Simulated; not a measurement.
# What the image correction does: Li_i in LiTaF₆

A Li interstitial, placed in a void with 5 neighbours (Li_i) in LiTaF₆ (R3̄), in a supercell of 64 atoms. The total energies were computed with PBEsol. The same total energies are turned into formation energies twice: with the image charges screened by the host's static dielectric constant, and with no image correction.

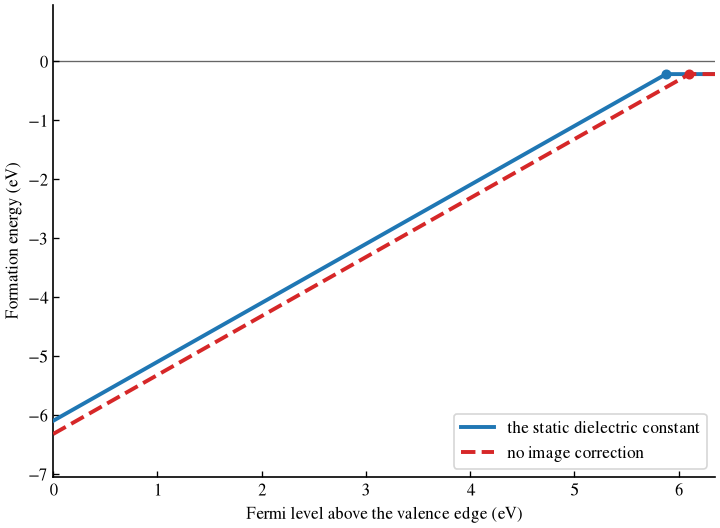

| charge state | static dielectric constant (eV) | no image correction (eV) | difference (eV) |
| --- | --- | --- | --- |
| +1 | −6.09 | −6.32 | −0.22 |
| 0 | −0.21 | −0.21 | 0.00 |

A very large dielectric constant was given, which removes the image correction; the state +1 shifts down by 0.22 eV, while the neutral one stays. ε(+1/0) moves from 5.88 to 6.10 eV above the valence edge. Energies are for the Fermi level at the valence edge, with pure elements as references.

Measured cost of this study's runs, whether or not they are used above, all on 4 threads of Intel Xeon Platinum 8259CL at 2.50GHz (Skylake/Cascade Lake), shared host:

| run | level | formula | atoms | charge | k-mesh | cutoff | runs | wall time |
| --- | --- | --- | --- | --- | --- | --- | --- | --- |
| relaxation of atoms | PBEsol | Li9Ta8F48 | 65 | -1 | 1×1×1 | 420 eV | 1 | 9.9 min |
| relaxation of atoms | PBEsol, spin-polarised | Li9Ta8F48 | 65 | 0 | 1×1×1 | 420 eV | 1 | 10 min |
| relaxation of atoms | PBEsol | Li9Ta8F48 | 65 | +1 | 1×1×1 | 420 eV | 1 | 2.9 min |
| relaxation of atoms | PBEsol, spin-polarised | Li9Ta8F48 | 65 | -1 | 1×1×1 | 420 eV | 1 | 18 min |
| relaxation of atoms | PBEsol | LiTaF6 | 8 in the unit cell | 0 | 1×1×1 | 420 eV | 1 | 23 s |
| SCF and bands | PBEsol | LiTaF6 | 8 | 0 | 6×6×6 | 420 eV | 2 | 14 to 15 s each |
| SCF, from a saved state | PBEsol | Li9Ta8F48 | 65 | -1 | 2×2×2 | 420 eV | 1 | 2.5 min |
| SCF, from a saved state | PBEsol, spin-polarised | Li9Ta8F48 | 65 | 0 | 2×2×2 | 420 eV | 3 | 7.5 to 12 min each |
| SCF and fields at the nuclei, from a saved state | PBEsol, spin-polarised | Li9Ta8F48 | 65 | 0 | 2×2×2 | 420 eV | 1 | 4.5 min |
| SCF, from a saved state | PBEsol | Li9Ta8F48 | 65 | +1 | 2×2×2 | 420 eV | 1 | 91 s |
| SCF and fields at the nuclei, from a saved state | PBEsol, spin-polarised | Li9Ta8F48 | 65 | -1 | 2×2×2 | 420 eV | 1 | 11 min |
| SCF | PBEsol | LiTaF6 | 64 | 0 | 2×2×2 | 420 eV | 1 | 27 s |
| place-levels (post-processing) | PBEsol | Li9Ta8F48 | 65 | 0 | – | – | 1 | 1.1 s |
| place-levels (post-processing) (altered settings) | PBEsol | Li9Ta8F48 | 65 | 0 | – | – | 1 | 1.1 s |

Each time is that of one step. Some steps read the files of earlier runs, which need not all be listed here.
